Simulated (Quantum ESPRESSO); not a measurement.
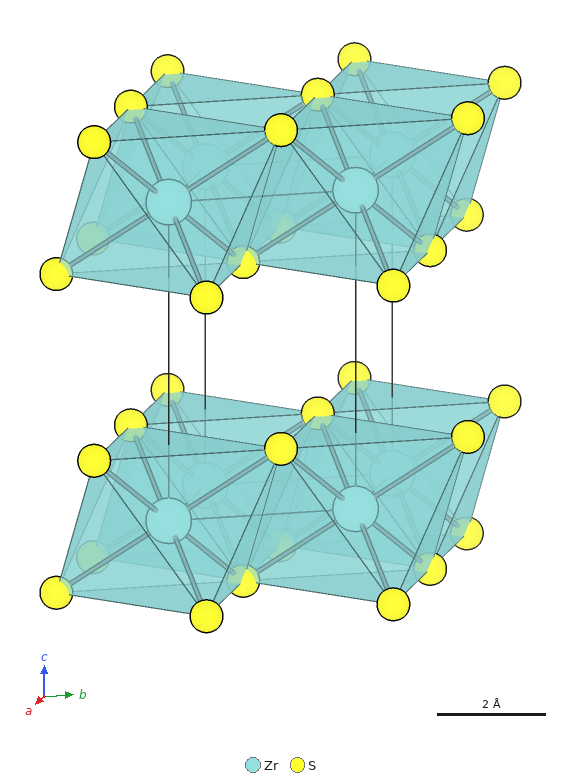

Figure 1. The structure (polyhedral view of the cell of the calculation, seen slightly off an axis; polyhedra are completed across the faces of the cell).

## Fields calculation, with input and output: ZrS2 (part 1 of 3)

System: ZrS2 (P-3m1, 3 atoms in the cell).
Method: Kohn-Sham DFT of a periodic cell, PBE with D3, PseudoDojo 0.5 SR PBE standard, spin-polarised (Quantum ESPRESSO 7.5).

The structure derives from a Materials Project entry.

The input:
```
&CONTROL
  calculation = 'scf'
  prefix = 'pwscf'
  outdir = './tmp'
  pseudo_dir = './pseudo'
  tprnfor = .true.
  tstress = .true.
  disk_io = 'low'
/
&SYSTEM
  ibrav = 0
  nat = 3
  ntyp = 2
  ecutwfc = 90
  nbnd = 22
  occupations = 'smearing'
  smearing = 'mv'
  degauss = 0.00734986
  nspin = 2
  starting_magnetization(1) = 0.0417
  starting_magnetization(2) = 0
  vdw_corr = 'grimme-d3'
  dftd3_version = 3
/
&ELECTRONS
  conv_thr = 6d-10
  electron_maxstep = 120
  mixing_beta = 0.3
/
ATOMIC_SPECIES
Zr    91.2240 Zr.upf
S     32.0600 S.upf
CELL_PARAMETERS bohr
   6.9757020403    0.0000000000    0.0000000000
  -3.4878510202    6.0411351761    0.0000000000
   0.0000000000    0.0000000000   11.4159810467
ATOMIC_POSITIONS bohr
Zr     0.0000000000    0.0000000000    0.0000000000
S     -0.0000000003    4.0274234510    2.7159757083
S      3.4878510205    2.0137117252    8.7000053383
K_POINTS automatic
8 8 5 0 0 0
```

File pp_density.in:
```
&INPUTPP
  prefix = 'pwscf'
  outdir = './tmp'
  filplot = 'density.dat'
  plot_num = 0
/
&PLOT
  nfile = 1
  filepp(1) = 'density.dat'
  iflag = 3
  output_format = 6
  fileout = 'density.cube'
/
```

File pp_potential.in:
```
&INPUTPP
  prefix = 'pwscf'
  outdir = './tmp'
  filplot = 'potential.dat'
  plot_num = 11
/
&PLOT
  nfile = 1
  filepp(1) = 'potential.dat'
  iflag = 3
  output_format = 6
  fileout = 'potential.cube'
/
```

File pp_spin.in:
```
&INPUTPP
  prefix = 'pwscf'
  outdir = './tmp'
  filplot = 'spin.dat'
  plot_num = 6
/
&PLOT
  nfile = 1
  filepp(1) = 'spin.dat'
  iflag = 3
  output_format = 6
  fileout = 'spin.cube'
/
```

File pp_elf.in:
```
&INPUTPP
  prefix = 'pwscf'
  outdir = './tmp'
  filplot = 'elf.dat'
  plot_num = 8
/
&PLOT
  nfile = 1
  filepp(1) = 'elf.dat'
  iflag = 3
  output_format = 6
  fileout = 'elf.cube'
/
```

Machine: 1 thread of Arm Neoverse V1, 24 GiB of memory available, shared host.

Command:
```bash
OMP_NUM_THREADS=1 pw.x -in pw.in > pw.out
OMP_NUM_THREADS=1 pp.x -in pp_density.in > pp_density.out
OMP_NUM_THREADS=1 pp.x -in pp_potential.in > pp_potential.out
OMP_NUM_THREADS=1 pp.x -in pp_spin.in > pp_spin.out
OMP_NUM_THREADS=1 pp.x -in pp_elf.in > pp_elf.out
```

Log:
```
This program is part of the open-source Quantum ESPRESSO suite
     for quantum simulation of materials; please cite
         "P. Giannozzi et al., J. Phys.:Condens. Matter 21 395502 (2009);
         "P. Giannozzi et al., J. Phys.:Condens. Matter 29 465901 (2017);
         "P. Giannozzi et al., J. Chem. Phys. 152 154105 (2020);
          URL
     in publications or presentations arising from this work. More details at

     Message from routine setup:
     using ibrav=0 with symmetry is DISCOURAGED, use correct ibrav instead

     G-vector sticks info
     --------------------
     sticks:   dense  smooth     PW     G-vecs:    dense   smooth      PW
     Sum        1201    1201    349                55521    55521    8437

     Using Slab Decomposition

     bravais-lattice index     =            0
     lattice parameter (alat)  =       6.9757  a.u.
     unit-cell volume          =     481.0827 (a.u.)^3
     number of atoms/cell      =            3
     number of atomic types    =            2
     number of electrons       =        24.00
     number of Kohn-Sham states=           22
     kinetic-energy cutoff     =      90.0000  Ry
     charge density cutoff     =     360.0000  Ry
     scf convergence threshold =      6.0E-10
     mixing beta               =       0.3000
     number of iterations used =            8  plain     mixing
     Exchange-correlation= PBE
                           (   1   4   3   4   0   0   0)

     celldm(1)=   6.975702  celldm(2)=   0.000000  celldm(3)=   0.000000
     celldm(4)=   0.000000  celldm(5)=   0.000000  celldm(6)=   0.000000

     crystal axes: (cart. coord. in units of alat)
               a(1) = (   1.000000   0.000000   0.000000 )
               a(2) = (  -0.500000   0.866025   0.000000 )
               a(3) = (   0.000000   0.000000   1.636535 )

     reciprocal axes: (cart. coord. in units 2 pi/alat)
               b(1) = (  1.000000  0.577350 -0.000000 )
               b(2) = (  0.000000  1.154701  0.000000 )
               b(3) = (  0.000000 -0.000000  0.611047 )

     PseudoPot. # 1 for Zr read from file:
     Zr.upf
     Pseudo is Norm-conserving + core correction, Zval = 12.0
     Generated using ONCVPSP code by D. R. Hamann
     Using radial grid of 1622 points,  6 beta functions with:
                l(1) =   0
                l(2) =   0
                l(3) =   1
                l(4) =   1
                l(5) =   2
                l(6) =   2

     PseudoPot. # 2 for S  read from file:
     S.upf
     Pseudo is Norm-conserving + core correction, Zval =  6.0
     Generated using ONCVPSP code by D. R. Hamann
     Using radial grid of 1148 points,  6 beta functions with:
                l(1) =   0
                l(2) =   0
                l(3) =   1
                l(4) =   1
                l(5) =   2
                l(6) =   2

     atomic species   valence    mass     pseudopotential
     Zr               12.00    91.22400     Zr( 1.00)
     S                 6.00    32.06000     S ( 1.00)

     Starting magnetic structure
     atomic species   magnetization
     Zr              0.042
     S               0.000

     12 Sym. Ops., with inversion, found

   Cartesian axes

     site n.     atom                  positions (alat units)
         1        Zr     tau(   1) = (   0.0000000   0.0000000   0.0000000  )
         2        S      tau(   2) = (  -0.0000000   0.5773503   0.3893480  )
         3        S      tau(   3) = (   0.5000000   0.2886751   1.2471871  )

     --------------------------------------------
     DFT-D3 Dispersion Correction (3-body terms):
     --------------------------------------------
       Reference C6 values for interpolation:

         atom   Coordination number   C6
         S          0.000           268.01
         S          0.995           261.99
         S          1.990           251.62
         Zr         0.000          3645.44
         Zr         1.935          1137.36
         Zr         3.911           917.38

       Values used:

         atom   Coordination number  R0_AB[au]  C6      C8
         Zr         9.114            3.836    917.38 152111.45
         S          3.185            3.128    251.62  12327.25
         S          3.185            3.128    251.62  12327.25

         Molecular C6 ( Ry / a.u.^6 ) =      3828.54

     number of k points=    40  Marzari-Vanderbilt smearing, width (Ry)=  0.0073
                       cart. coord. in units 2pi/alat
        k(    1) = (   0.0000000   0.0000000   0.0000000), wk =   0.0031250
        k(    2) = (   0.0000000   0.0000000   0.1222094), wk =   0.0062500
        k(    3) = (   0.0000000   0.0000000   0.2444188), wk =   0.0062500
        k(    4) = (   0.0000000   0.1443376   0.0000000), wk =   0.0187500
        k(    5) = (   0.0000000   0.1443376   0.1222094), wk =   0.0187500
        k(    6) = (   0.0000000   0.1443376   0.2444188), wk =   0.0187500
        k(    7) = (   0.0000000   0.2886751   0.0000000), wk =   0.0187500
        k(    8) = (   0.0000000   0.2886751   0.1222094), wk =   0.0187500
        k(    9) = (   0.0000000   0.2886751   0.2444188), wk =   0.0187500
        k(   10) = (   0.0000000   0.4330127   0.0000000), wk =   0.0187500
        k(   11) = (   0.0000000   0.4330127   0.1222094), wk =   0.0187500
        k(   12) = (   0.0000000   0.4330127   0.2444188), wk =   0.0187500
        k(   13) = (   0.0000000  -0.5773503   0.0000000), wk =   0.0093750
        k(   14) = (   0.0000000  -0.5773503   0.1222094), wk =   0.0187500
        k(   15) = (   0.0000000  -0.5773503   0.2444188), wk =   0.0187500
        k(   16) = (   0.1250000   0.2165064   0.0000000), wk =   0.0187500
        k(   17) = (   0.1250000   0.2165064   0.1222094), wk =   0.0375000
        k(   18) = (   0.1250000   0.2165064   0.2444188), wk =   0.0375000
        k(   19) = (   0.1250000   0.3608439   0.0000000), wk =   0.0375000
        k(   20) = (   0.1250000   0.3608439   0.1222094), wk =   0.0375000
        k(   21) = (   0.1250000   0.3608439   0.2444188), wk =   0.0375000
        k(   22) = (   0.1250000   0.5051815   0.0000000), wk =   0.0375000
        k(   23) = (   0.1250000   0.5051815   0.1222094), wk =   0.0375000
        k(   24) = (   0.1250000   0.5051815   0.2444188), wk =   0.0375000
        k(   25) = (   0.2500000   0.4330127   0.0000000), wk =   0.0187500
        k(   26) = (   0.2500000   0.4330127   0.1222094), wk =   0.0375000
        k(   27) = (   0.2500000   0.4330127   0.2444188), wk =   0.0375000
        k(   28) = (   0.2500000   0.5773503   0.0000000), wk =   0.0187500
        k(   29) = (   0.2500000   0.5773503   0.1222094), wk =   0.0375000
        k(   30) = (   0.2500000   0.5773503   0.2444188), wk =   0.0375000
        k(   31) = (   0.0000000   0.1443376  -0.1222094), wk =   0.0187500
        k(   32) = (   0.0000000   0.1443376  -0.2444188), wk =   0.0187500
        k(   33) = (   0.0000000   0.2886751  -0.1222094), wk =   0.0187500
        k(   34) = (   0.0000000   0.2886751  -0.2444188), wk =   0.0187500
        k(   35) = (   0.0000000   0.4330127  -0.1222094), wk =   0.0187500
        k(   36) = (   0.0000000   0.4330127  -0.2444188), wk =   0.0187500
        k(   37) = (  -0.1250000   0.3608439  -0.1222094), wk =   0.0375000
        k(   38) = (  -0.1250000   0.3608439  -0.2444188), wk =   0.0375000
        k(   39) = (  -0.1250000   0.5051815  -0.1222094), wk =   0.0375000
        k(   40) = (  -0.1250000   0.5051815  -0.2444188), wk =   0.0375000

     Dense  grid:    55521 G-vectors     FFT dimensions: (  45,  45,  72)

     Generating pointlists ...
     new r_m :   0.2873 (alat units)  2.0038 (a.u.) for type    1
     new r_m :   0.2873 (alat units)  2.0038 (a.u.) for type    2

     Initial potential from superposition of free atoms

     starting charge      23.9976, renormalised to      24.0000
     Starting wfcs are   18 randomized atomic wfcs +    4 random wfcs

     Self-consistent Calculation

     iteration #  1     ecut=    90.00 Ry     beta= 0.30
     Davidson diagonalization with overlap
     ethr =  1.00E-02,  avg # of iterations =  6.4

     Threshold (ethr) on eigenvalues was too large:
     Diagonalizing with lowered threshold

     Davidson diagonalization with overlap
     ethr =  8.63E-04,  avg # of iterations =  1.2

     total energy              =    -145.62109268 Ry
     estimated scf accuracy    <       0.21080921 Ry

     total magnetization       =     0.00 Bohr mag/cell
     absolute magnetization    =     0.08 Bohr mag/cell

     iteration #  2     ecut=    90.00 Ry     beta= 0.30
     Davidson diagonalization with overlap
     ethr =  8.78E-04,  avg # of iterations =  1.1

     total energy              =    -145.63474429 Ry
     estimated scf accuracy    <       0.03343253 Ry

     total magnetization       =    -0.00 Bohr mag/cell
     absolute magnetization    =     0.08 Bohr mag/cell

     iteration #  3     ecut=    90.00 Ry     beta= 0.30
     Davidson diagonalization with overlap
     ethr =  1.39E-04,  avg # of iterations =  4.9

     total energy              =    -145.63904713 Ry
     estimated scf accuracy    <       0.00669013 Ry

     total magnetization       =     0.00 Bohr mag/cell
     absolute magnetization    =     0.06 Bohr mag/cell

     iteration #  4     ecut=    90.00 Ry     beta= 0.30
     Davidson diagonalization with overlap
     ethr =  2.79E-05,  avg # of iterations =  3.4

     total energy              =    -145.63991877 Ry
     estimated scf accuracy    <       0.00198148 Ry

     total magnetization       =     0.00 Bohr mag/cell
     absolute magnetization    =     0.05 Bohr mag/cell

     iteration #  5     ecut=    90.00 Ry     beta= 0.30
     Davidson diagonalization with overlap
     ethr =  8.26E-06,  avg # of iterations =  3.2

     total energy              =    -145.64003323 Ry
     estimated scf accuracy    <       0.00010927 Ry

     total magnetization       =     0.00 Bohr mag/cell
     absolute magnetization    =     0.02 Bohr mag/cell

     iteration #  6     ecut=    90.00 Ry     beta= 0.30
     Davidson diagonalization with overlap
     ethr =  4.55E-07,  avg # of iterations =  4.0

     total energy              =    -145.64006407 Ry
     estimated scf accuracy    <       0.00000608 Ry

     total magnetization       =     0.00 Bohr mag/cell
     absolute magnetization    =     0.01 Bohr mag/cell

     iteration #  7     ecut=    90.00 Ry     beta= 0.30
     Davidson diagonalization with overlap
     ethr =  2.53E-08,  avg # of iterations =  2.3

     total energy              =    -145.64006527 Ry
     estimated scf accuracy    <       0.00000310 Ry

     total magnetization       =     0.00 Bohr mag/cell
     absolute magnetization    =     0.01 Bohr mag/cell

     iteration #  8     ecut=    90.00 Ry     beta= 0.30
     Davidson diagonalization with overlap
     ethr =  1.29E-08,  avg # of iterations =  2.0

     total energy              =    -145.64006649 Ry
     estimated scf accuracy    <       0.00000020 Ry

     total magnetization       =     0.00 Bohr mag/cell
     absolute magnetization    =     0.00 Bohr mag/cell

     iteration #  9     ecut=    90.00 Ry     beta= 0.30
     Davidson diagonalization with overlap
     ethr =  8.48E-10,  avg # of iterations =  2.4

     total energy              =    -145.64006675 Ry
     estimated scf accuracy    <       0.00000012 Ry

     total magnetization       =     0.00 Bohr mag/cell
     absolute magnetization    =     0.00 Bohr mag/cell

     iteration # 10     ecut=    90.00 Ry     beta= 0.30
     Davidson diagonalization with overlap
     ethr =  4.97E-10,  avg # of iterations =  1.5

     total energy              =    -145.64006676 Ry
     estimated scf accuracy    <       0.00000002 Ry

     total magnetization       =     0.00 Bohr mag/cell
     absolute magnetization    =     0.00 Bohr mag/cell

     iteration # 11     ecut=    90.00 Ry     beta= 0.30
     Davidson diagonalization with overlap
     ethr =  9.36E-11,  avg # of iterations =  2.3

     total energy              =    -145.64006678 Ry
     estimated scf accuracy    <          4.1E-09 Ry

     total magnetization       =    -0.00 Bohr mag/cell
     absolute magnetization    =     0.00 Bohr mag/cell

     iteration # 12     ecut=    90.00 Ry     beta= 0.30
     Davidson diagonalization with overlap
     ethr =  1.70E-11,  avg # of iterations =  1.9

     Magnetic moment per site  (integrated on atomic sphere of radius R)
     atom   1 (R=0.287)  charge=  8.8534  magn=  0.0000
     atom   2 (R=0.287)  charge=  4.5831  magn= -0.0000
     atom   3 (R=0.287)  charge=  4.5831  magn= -0.0000

     End of self-consistent calculation

 ------ SPIN UP ------------

          k = 0.0000 0.0000 0.0000 (  6935 PWs)   bands (ev):
```

Run time: the Quantum ESPRESSO run behind this (3 atoms in its input) took 4.3 min on one thread of Arm Neoverse V1. The machine was shared with other jobs.
